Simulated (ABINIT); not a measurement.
## Positron calculation, with input and output: Pt (part 1 of 2)

The run: positron calculation of Pt (1 atom in the cell). Method and program: Kohn-Sham DFT of a periodic cell, LDA, JTH PAW LDA v2.0, no spin polarisation (ABINIT 10.8.3).

The structure derives from an entry of the Crystallography Open Database.

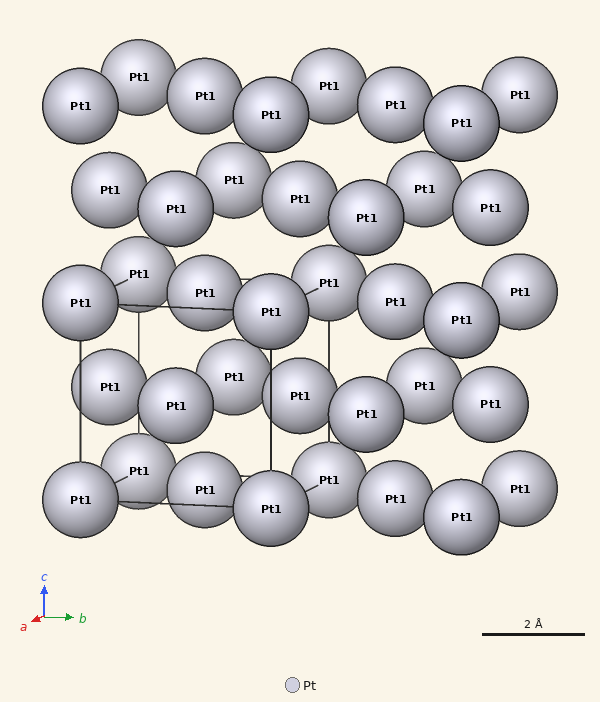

Fig. 1: The structure as given in the input (spheres-only view of the cell 4 times as large as that of the calculation, set on its symmetry axes, repeated 1 × 2 × 2, seen slightly off an axis; atoms are numbered from 1 in the order of the input). An atom can appear more than once, as a periodic image.

Input file:
```
# Datasets
ndtset 2

# Pseudopotentials
pp_dirpath "./"
pseudos "Pt.LDA_PW-JTH.xml"

# Structure
acell 5.2404588053 5.2404588053 5.2404588053
rprim
     0.0000000000     0.7071067812     0.7071067812
     0.7071067812     0.0000000000     0.7071067812
     0.7071067812     0.7071067812     0.0000000000
ntypat 1
znucl 78
natom 1
typat 1
xred
            0.0            0.0            0.0

# Plane-wave basis
ecut 326.536635 eV
pawecutdg 24.0

# Exchange and correlation
ixc 7

# SCF cycle
nstep 80

# Output
iomode 3
prteig 0
prtebands 0
prtwf 0

# Dataset 1: electrons
kptopt1 1
ngkpt1 8 8 8
nshiftk1 1
shiftk1 0.0 0.0 0.0
nband1 9
occopt1 6
tsmear1 0.1 eV
tolvrs1 1.0e-10
prtden1 1

# Dataset 2: positron in the electrons' density
positron2 1
ixcpositron2 1
getden2 1
kptopt2 0
nkpt2 1
kpt2 0.0 0.0 0.0
nband2 1
occopt2 2
occ2 1.0
posocc2 1.0
toldfe2 1.0e-7
nline2 10
nnsclo2 2
optforces2 0
optstress2 0
prtden2 0
```

Hardware: 1 thread of Intel Xeon @ 2.50GHz (Skylake/Cascade Lake), 64 GiB of memory available, shared host.

Launch command:
```bash
abinit run.abi > log 2>&1
```

What the program printed:
```
.Version 10.8.3 of ABINIT
 DATASET    1 : space group Fm -3 m (#225); Bravais cF (face-center cubic)
================================================================================
 Values of the parameters that define the memory need for DATASET  1.
     intxc =       0    ionmov =       0      iscf =      17    lmnmax =      18
     lnmax =       6     mgfft =      18  mpssoang =       3    mqgrid =    3001
     natom =       1  nloc_mem =       2    nspden =       1   nspinor =       1
    nsppol =       1      nsym =      48    n1xccc =       1    ntypat =       1
    occopt =       6   xclevel =       1
       mpw =         208          nfft =        5832          nkpt =          29
 PAW method is used; the additional fine FFT grid is defined by:
   mgfftf=        24    nfftf =     13824
================================================================================
================================================================================

 DATASET    2 : space group Fm -3 m (#225); Bravais cF (face-center cubic)
================================================================================
 Values of the parameters that define the memory need for DATASET  2.
     intxc =       0    ionmov =       0      iscf =      17    lmnmax =      18
     lnmax =       6     mgfft =      18  mpssoang =       3    mqgrid =    3001
     natom =       1  nloc_mem =       2    nspden =       1   nspinor =       1
    nsppol =       1      nsym =      48    n1xccc =       1    ntypat =       1
    occopt =       2   xclevel =       1
       mpw =          91          nfft =        5832          nkpt =           1
 PAW method is used; the additional fine FFT grid is defined by:
   mgfftf=        24    nfftf =     13824
================================================================================
================================================================================

--------------------------------------------------------------------------------
------------- Echo of variables that govern the present computation ------------
--------------------------------------------------------------------------------
 -outvars: echo values of preprocessed input variables --------
            acell      5.2404588053E+00  5.2404588053E+00  5.2404588053E+00 Bohr
              amu      1.95080000E+02
             ecut      1.20000000E+01 Hartree
           getden1          0
           getden2          1
              ixc           7
           jdtset        1    2
           kptopt1          1
           kptopt2          0
         kptrlatt        8    0    0      0    8    0      0    0    8
          kptrlen1     4.19236704E+01
          kptrlen2     3.00000000E+01
            natom           1
            nband1          9
            nband2          1
           ndtset           2
            ngfft          18      18      18
          ngfftdg          24      24      24
             nkpt1         29
             nkpt2          1
            nline1          4
            nline2         10
           nnsclo1          0
           nnsclo2          2
            nstep          80
             nsym          48
           ntypat           1
           occopt1          6
           occopt2          2
        optforces1          2
        optforces2          0
        optstress1          1
        optstress2          0
        pawecutdg      2.40000000E+01 Hartree
         positron1          0
         positron2          1
           prtden1          1
           prtden2          0
        prtebands           0
           prteig           0
            prtwf           0
            rprim      0.0000000000E+00  7.0710678120E-01  7.0710678120E-01
                       7.0710678120E-01  0.0000000000E+00  7.0710678120E-01
                       7.0710678120E-01  7.0710678120E-01  0.0000000000E+00
           shiftk1     0.00000000E+00  0.00000000E+00  0.00000000E+00
           shiftk2     5.00000000E-01  5.00000000E-01  5.00000000E-01
          spgroup         225
           toldfe1     0.00000000E+00 Hartree
           toldfe2     1.00000000E-07 Hartree
           tolvrs1     1.00000000E-10
           tolvrs2     0.00000000E+00
           tsmear1     3.67493222E-03 Hartree
           tsmear2     1.00000000E-02 Hartree
            typat      1
           useylm           1
            znucl       78.00000

================================================================================

 chkinp: Checking input parameters for consistency, jdtset=   1.

 chkinp: Checking input parameters for consistency, jdtset=   2.

================================================================================
== DATASET  1 ==================================================================

--- !DatasetInfo
iteration_state: {dtset: 1, }
dimensions: {natom: 1, nkpt: 29, mband: 9, nsppol: 1, nspinor: 1, nspden: 1, mpw: 208, }
cutoff_energies: {ecut:  12.0, pawecutdg:  24.0, }
electrons: {nelect:   1.00000000E+01, charge:   0.00000000E+00, occopt:   6.00000000E+00, tsmear:   3.67493222E-03, }
meta: {optdriver: 0, ionmov: 0, optcell: 0, iscf: 17, paral_kgb: 0, }
...

 Exchange-correlation functional for the present dataset will be:
  LDA: Perdew-Wang 92 LSD fit to Ceperley-Alder data - ixc=7
  J.P.Perdew and Y.Wang, PRB 45, 13244 (1992)

 Real(R)+Recip(G) space primitive vectors, cartesian coordinates (Bohr,Bohr^-1):
 R(1)=  0.0000000  3.7055640  3.7055640  G(1)= -0.1349322  0.1349322  0.1349322
 R(2)=  3.7055640  0.0000000  3.7055640  G(2)=  0.1349322 -0.1349322  0.1349322
 R(3)=  3.7055640  3.7055640  0.0000000  G(3)=  0.1349322  0.1349322 -0.1349322
 Unit cell volume ucvol=  1.0176371E+02 bohr^3
 Angles (23,13,12)=  6.00000000E+01  6.00000000E+01  6.00000000E+01 degrees

 Coarse grid specifications (used for wave-functions):

 getcut: wavevector=  0.0000  0.0000  0.0000  ngfft=  18  18  18
         ecut(hartree)=     12.000   => boxcut(ratio)=   2.20945

 getcut : COMMENT -
  Note that boxcut > 2.2 ; recall that boxcut=Gcut(box)/Gcut(sphere) = 2
  is sufficient for exact treatment of convolution.
  Such a large boxcut is a waste : you could raise ecut
  e.g. ecut=   14.644978 Hartrees makes boxcut=2

 Fine grid specifications (used for densities):

 getcut: wavevector=  0.0000  0.0000  0.0000  ngfft=  24  24  24
         ecut(hartree)=     24.000   => boxcut(ratio)=   2.07669

--- Pseudopotential description ------------------------------------------------
- pspini: atom type   1  psp file is ./Pt.LDA_PW-JTH.xml
 Pseudopotential format is: paw10
 basis_size (lnmax)=  6 (lmn_size= 18), orbitals=   0   0   1   1   2   2
 Spheres core radius: rc_sph= 2.51621648
 Shapefunction is SIN type: shapef(r)=[sin(pi*r/rshp)/(pi*r/rshp)]**2
 Radius for shape functions =  2.25451594
 Compensation charge density is not taken into account in XC energy/potential

   3.06778918E+02                                ecore*ucvol(ha*bohr**3)
--------------------------------------------------------------------------------

================================================================================

--- !BeginCycle
iteration_state: {dtset: 1, }
solver: {iscf: 17, nstep: 80, nline: 4, wfoptalg: 10, }
tolerances: {tolvrs: 1.00E-10, }
...

     iter   Etot(hartree)      deltaE(h)  residm     nres2
 ETOT  1  -27.092780902057    -2.709E+01 3.378E-01 5.365E+00
 ETOT  2  -27.216542429039    -1.238E-01 3.612E-02 2.825E+00
 ETOT  3  -27.186550576185     2.999E-02 1.062E-02 3.473E-01
 ETOT  4  -27.186873713345    -3.231E-04 5.494E-03 1.731E-01
 ETOT  5  -27.185977934934     8.958E-04 9.068E-04 3.314E-02
 ETOT  6  -27.186037405935    -5.947E-05 8.764E-04 2.048E-02
 ETOT  7  -27.186043505142    -6.099E-06 2.846E-04 1.401E-02
 ETOT  8  -27.186009045512     3.446E-05 2.226E-04 5.113E-03
 ETOT  9  -27.186000643394     8.402E-06 1.840E-04 1.728E-03
 ETOT 10  -27.185996542217     4.101E-06 5.599E-05 4.333E-04
 ETOT 11  -27.185994971050     1.571E-06 1.081E-04 3.610E-05
 ETOT 12  -27.185995199495    -2.284E-07 2.758E-05 2.520E-05
 ETOT 13  -27.185995086068     1.134E-07 5.867E-05 2.755E-07
 ETOT 14  -27.185995101103    -1.503E-08 1.467E-05 6.551E-07
 ETOT 15  -27.185995099356     1.747E-09 3.068E-05 3.318E-07
 ETOT 16  -27.185995097811     1.545E-09 7.693E-06 5.423E-08
 ETOT 17  -27.185995097744     6.692E-11 1.573E-05 9.929E-10
 ETOT 18  -27.185995097784    -3.995E-11 4.093E-06 2.090E-09
 ETOT 19  -27.185995097775     8.740E-12 8.147E-06 5.269E-10
 ETOT 20  -27.185995097773     2.057E-12 2.893E-06 2.835E-11

 At SCF step   20       nres2   =  2.84E-11 < tolvrs=  1.00E-10 =>converged.

 Cartesian components of stress tensor (hartree/bohr^3)
  sigma(1 1)=  3.19671690E-04  sigma(3 2)=  0.00000000E+00
  sigma(2 2)=  3.19671690E-04  sigma(3 1)=  0.00000000E+00
  sigma(3 3)=  3.19671690E-04  sigma(2 1)=  0.00000000E+00

--- !ResultsGS
iteration_state: {dtset: 1, }
comment   : Summary of ground state results
lattice_vectors:
- [  0.0000000,   3.7055640,   3.7055640, ]
- [  3.7055640,   0.0000000,   3.7055640, ]
- [  3.7055640,   3.7055640,   0.0000000, ]
lattice_lengths: [   5.24046,    5.24046,    5.24046, ]
lattice_angles: [ 60.000,  60.000,  60.000, ] # degrees, (23, 13, 12)
lattice_volume:   1.0176371E+02
convergence: {deltae:  2.057E-12, res2:  2.835E-11, residm:  2.893E-06, diffor: null, }
etotal    :  -2.71859951E+01
entropy   :   0.00000000E+00
fermie    :   3.40542462E-01
cartesian_stress_tensor: # hartree/bohr^3
- [  3.19671690E-04,   0.00000000E+00,   0.00000000E+00, ]
- [  0.00000000E+00,   3.19671690E-04,   0.00000000E+00, ]
- [  0.00000000E+00,   0.00000000E+00,   3.19671690E-04, ]
pressure_GPa:  -9.4051E+00
xred      :
- [  0.0000E+00,   0.0000E+00,   0.0000E+00, Pt]
cartesian_forces: # hartree/bohr
- [ -0.00000000E+00,  -0.00000000E+00,  -0.00000000E+00, ]
force_length_stats: {min:   0.00000000E+00, max:   0.00000000E+00, mean:   0.00000000E+00, }
...

 Integrated electronic density in atomic spheres:
 ------------------------------------------------
 Atom  Sphere_radius  Integrated_density
    1        2.51622          8.58770119

================================================================================

 ----iterations are completed or convergence reached----

 Mean square residual over all n,k,spin=   19.752E-09; max=  28.933E-07
 reduced coordinates (array xred) for    1 atoms
       0.000000000000      0.000000000000      0.000000000000
 rms dE/dt=  0.0000E+00; max dE/dt=  0.0000E+00; dE/dt below (all hartree)
    1       0.000000000000      0.000000000000      0.000000000000
```
